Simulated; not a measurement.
## GeSe: what the settings do to the optical spectrum

Aim: to see which settings the spectrum of GeSe depends on, and what each costs. The cell comes from an older database entry, whose edges can differ from later determinations, mostly by under a per cent.

Method: DFT, PBE, plane-wave PAW, default files, scalar-relativistic, independent-particle optical response without local fields.

The database entry behind the starting cell differs from later determinations by our own check (about 0.3 % short), so it need not match the best structure at ambient conditions.

### Step 1. Starting point

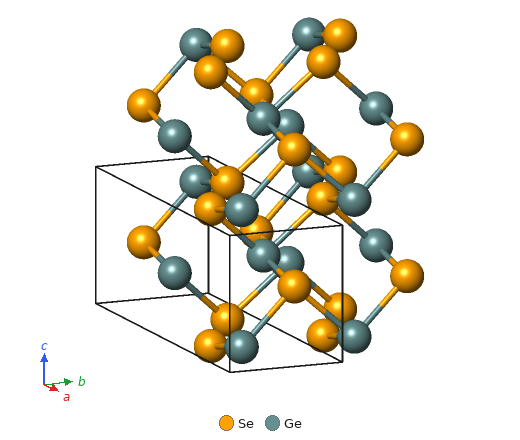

Start, viewed slightly off an axis; selenium orange, germanium teal. 1×2×2 cells are drawn. Some periodic images of atoms are drawn too.

### Step 2. Spectrum

The spectrum is a sum over vertical transitions between filled and empty bands at the fixed density, so many empty bands are needed.

Contents of input.yaml:

```yaml
crystal:
  lattice:
    - [10.79, 0.0, 0.0]
    - [0.0, 3.82, 0.0]
    - [0.0, 0.0, 4.38]
  atoms:
    - { symbol: Se, position: [0.148, 0.25, 0.503] }
    - { symbol: Se, position: [0.648, 0.25, 0.997] }
    - { symbol: Se, position: [0.352, 0.75, 0.003] }
    - { symbol: Se, position: [0.852, 0.75, 0.497] }
    - { symbol: Ge, position: [0.879, 0.25, 0.106] }
    - { symbol: Ge, position: [0.379, 0.25, 0.394] }
    - { symbol: Ge, position: [0.621, 0.75, 0.606] }
    - { symbol: Ge, position: [0.121, 0.75, 0.894] }
kpoints:
  mp_grid: { grid: [2, 6, 5] }
scf:
  occupations: { method: fixed }
hamiltonian:
  xc: pbe
  pseudopotentials: { kind: paw }
output:
  optics:
    e_range: [0, 14]
    de: 0.05
    sigma: 0.15
    nscf_kmesh: { grid: [2, 6, 6] }
    bands: { spectra_wanted_up_to: 14 }
```

Started as:

```console
$ dft run input.yaml --threads 4 --pin off --max-ram 8192MiB --backend cpu --events-out ev --progress --plain --runs-dir out
```

Numbers of over 12 decimals in the logs are rounded to 6 here.

The log of the run:

```text
[...]
Crystal: 8 atoms, lattice volume = 180.534 Å³
Basis set: ecut = 420 eV, 3547 PW (Γ)
Bands: 72, of which v1, the nominal top of the filled ones, is band 60 counted from 1 (59 counted from 0)
[...]
Space group: Pnma (ITA 62), of the structure as read, at distance tolerance 5.7e-5 Å
k-points: 24 of 60
[...]
preconditioner: auto → Resta (q_TF=auto, 2.549 Å⁻¹)  ε∞=2.7  [insulator: Δε(μ)=0.725 eV  Ē_g=18.719 eV  n_scr=56 (ndim 8)  ℏωp=24.7 eV  f_vac=0.000  ε∞_Penn≈2.7]
[...]
SCF 1 converged in 10 iterations: F = -39057.906293 eV  dr2 = 1.12e-12
[...]
SCF converged after 10 iterations
Free energy (F): -39057.906293 eV
[...]
Fermi energy:    8.799328 eV
[...]
(head of the table of spectra)
# eps_inf(xx yy zz) = 17.839810 19.565050 18.543468
# eps_inf_bands = all
# eps_inf_summed_bands(xx yy zz) = 17.782331 19.507726 18.486008
# eps_inf_completed(xx yy zz) = 17.839810 19.565050 18.543468
# k_sum = mesh_cells
# eps2_relative_error = 0.0010
# eps_inf_relative_error = 0.0038
# f_sum_n_eff(xx yy zz) = 42.932029 43.001835 42.934667 of n_electrons = 120.000000
# f_sum_n_eff_momentum_only(xx yy zz) = 41.290709 41.452214 41.396843
# n_bands = 122
# n_bands_set_by = photon_energy
# valid_up_to_ev = 21.760355
# evaluated_top_ev = 73.400000
# all_electron_strengths = true
# band_completion = completed
# lanczos_steps = 6
# wanted_up_to_ev = 14.000000
# change_inside_cells = 0.0003 (estimated)
```

Run time: 4.9 min. Hardware: 4 threads of AMD EPYC 7R43, shared host; peak memory 2.7 GiB; 16 min of CPU time.

Read-outs, printed or worked out from the files:

| Quantity | Value |
| --- | --- |
| electronic dielectric constant ε∞, mean over x, y and z (by symmetry where fewer were run) | 18.65 |
| absorption onset, first axis (α over 10⁴ cm⁻¹, or the direct gap if that lies higher) | 1.168 eV |
| main peak of Im epsilon, first axis | 3.849 eV |
| photocurrent from vertical transitions in a film 500 nm thick on a perfect mirror (two passes), AM1.5G, no front reflection, all carriers collected | 40.91 mA/cm² |
| least direct gap on the mesh | 0.7327 eV |
| bands summed | 122 |
| spectra valid up to | 21.76 eV |
| program's estimate of the k-sum error in Im epsilon | 0.1 % |
| electrons in the f-sum | 42.93 |

The Im ε has structure finer than the step of the table below, so its rows give means over 1 eV, whole bins alone (the curve runs from 0 to 14 eV). Peaks (eV: height): E ∥ x 2.0: 21.3, 3.9: 22.8; E ∥ y 2.4: 31.8; E ∥ z 3.0: 30.7.

Im ε against photon energy; means over each step:

```tsv
photon energy (eV)	E ∥ x	E ∥ y	E ∥ z
1	1.29	0.395	1.80
2	16.9	21.0	14.5
3	18.4	27.1	27.0
4	19.9	18.1	20.2
5	13.0	9.93	9.31
6	7.21	6.47	5.44
7	3.44	3.30	3.31
8	3.00	3.02	2.79
9	2.88	2.64	3.03
10	2.61	2.01	2.16
11	1.46	1.49	1.97
12	0.967	0.986	1.22
13	0.617	0.689	0.742
```

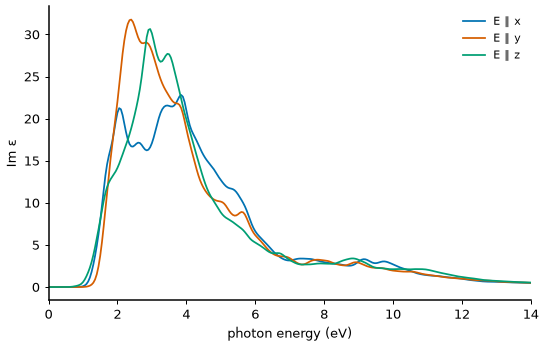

Im ε against photon energy.

### Step 3. Functional LDA

The cell stays as it is, so only the potential changes with the functional.

This step: DFT, LDA, plane-wave PAW, default files, scalar-relativistic, independent-particle optical response without local fields.

Edit input.yaml of step 2 so:

```diff
@@ -19,3 +19,3 @@
 hamiltonian:
-  xc: pbe
+  xc: lda
   pseudopotentials: { kind: paw }
```

The log of the run:

```text
[...]
Crystal: 8 atoms, lattice volume = 180.534 Å³
Basis set: ecut = 420 eV, 3547 PW (Γ)
Bands: 72, of which v1, the nominal top of the filled ones, is band 60 counted from 1 (59 counted from 0)
[...]
k-points: 24 of 60
[...]
SCF 1 converged in 10 iterations: F = -38397.588610 eV  dr2 = 8.01e-13
[...]
SCF converged after 10 iterations
Free energy (F): -38397.588610 eV
[...]
Fermi energy:    8.481300 eV
[...]
(head of the table of spectra)
# eps_inf(xx yy zz) = 18.744105 20.543642 19.508213
# eps_inf_bands = all
# eps_inf_summed_bands(xx yy zz) = 18.686217 20.485884 19.450312
# eps_inf_completed(xx yy zz) = 18.744105 20.543642 19.508213
# k_sum = mesh_cells
# eps2_relative_error = 0.0012
# eps_inf_relative_error = 0.0037
# f_sum_n_eff(xx yy zz) = 42.895102 42.961311 42.896524 of n_electrons = 120.000000
# f_sum_n_eff_momentum_only(xx yy zz) = 41.307884 41.462931 41.414943
# n_bands = 122
# n_bands_set_by = photon_energy
# valid_up_to_ev = 21.713001
# evaluated_top_ev = 73.550000
# all_electron_strengths = true
# band_completion = completed
# lanczos_steps = 7
# wanted_up_to_ev = 14.000000
# change_inside_cells = 0.0004 (estimated)
```

Run time: 4 min. Hardware: 4 threads; peak memory 2.7 GiB.

Read-outs, printed or worked out from the files:

- electronic dielectric constant ε∞, mean over x, y and z (by symmetry where fewer were run): 19.60
- absorption onset, first axis (α over 10⁴ cm⁻¹, or the direct gap if that lies higher): 1.117 eV
- main peak of Im epsilon, first axis: 3.794 eV
- photocurrent from vertical transitions in a film 500 nm thick on a perfect mirror (two passes), AM1.5G, no front reflection, all carriers collected: 43.18 mA/cm²
- least direct gap on the mesh: 0.6810 eV
- spectra valid up to: 21.71 eV
- program's estimate of the k-sum error in Im epsilon: 0.12 %
- electrons in the f-sum: 42.90

The Im ε, E ∥ x has structure finer than the step of the table below, so its rows give means over 0.5 eV, whole bins alone (the curve runs from 0 to 14 eV). Peaks (eV: height): base run 2.05: 21.3, 3.85: 22.8; functional LDA 2.00: 22.5, 3.80: 23.3.

The runs together, line E ∥ x. Table of Im ε, E ∥ x by photon energy; means over each step:

```tsv
photon energy (eV)	base run	functional LDA
0.5	3.8e-4	0.00114
1.0	0.344	0.616
1.5	8.32	10.5
2.0	19.2	20.7
2.5	17.0	17.5
3.0	17.7	19.2
3.5	21.5	21.8
4.0	20.7	20.5
4.5	15.8	15.5
5.0	12.8	12.6
5.5	10.8	10.5
6.0	6.89	6.45
6.5	4.39	4.11
7.0	3.26	3.14
7.5	3.35	3.28
8.0	2.97	2.90
8.5	2.66	2.61
9.0	2.98	3.00
9.5	2.97	2.93
10.0	2.69	2.63
10.5	1.92	1.87
11.0	1.42	1.40
11.5	1.21	1.19
12.0	0.975	0.950
12.5	0.721	0.709
13.0	0.618	0.614
13.5	0.551	0.549
```

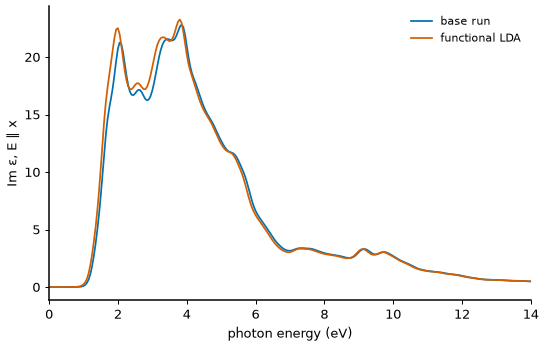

Im ε, E ∥ x, plotted against photon energy.

ε∞ goes from 18.6 to 19.6, the least direct gap goes from 0.733 to 0.681 eV, the onset goes from 1.17 to 1.12 eV and the main peak goes from 3.85 to 3.79 eV, at about the same cost.

### Step 4. Results

- electronic dielectric constant ε∞, mean over x, y and z (by symmetry where fewer were run) (independent particles): 18.6
- absorption onset, first axis (α over 10⁴ cm⁻¹, or the direct gap if that lies higher): 1.17 eV
- main peak of Im epsilon, first axis: 3.85 eV
- photocurrent from vertical transitions in a film 500 nm thick on a perfect mirror (two passes), AM1.5G, no front reflection, all carriers collected: 40.9 mA/cm²

In words: ε∞ moves in “functional LDA” (+5 %). The absorption coefficient passes 10⁴ cm⁻¹ only at 1.17 eV, 0.43 eV above the least direct gap: the lowest transitions are weak or forbidden for this polarisation, or few states take part. Excitons and phonon-assisted transitions are missing, and so are local fields; PBE gaps are as a rule too small, which pulls the onset down and ε∞ up. In the base run ε includes the program's bounded estimate of what the bands above those summed add.

[Logs are printed without paths, hosts, clocks, repeated set-up lines and the standing remarks that a program may print on its own settings, such as how far it seeks lower states.]

[Hosts, paths, dates, database ids (printed as entryN), source tags and the programs' standing remarks are cut or masked in the printed files.]
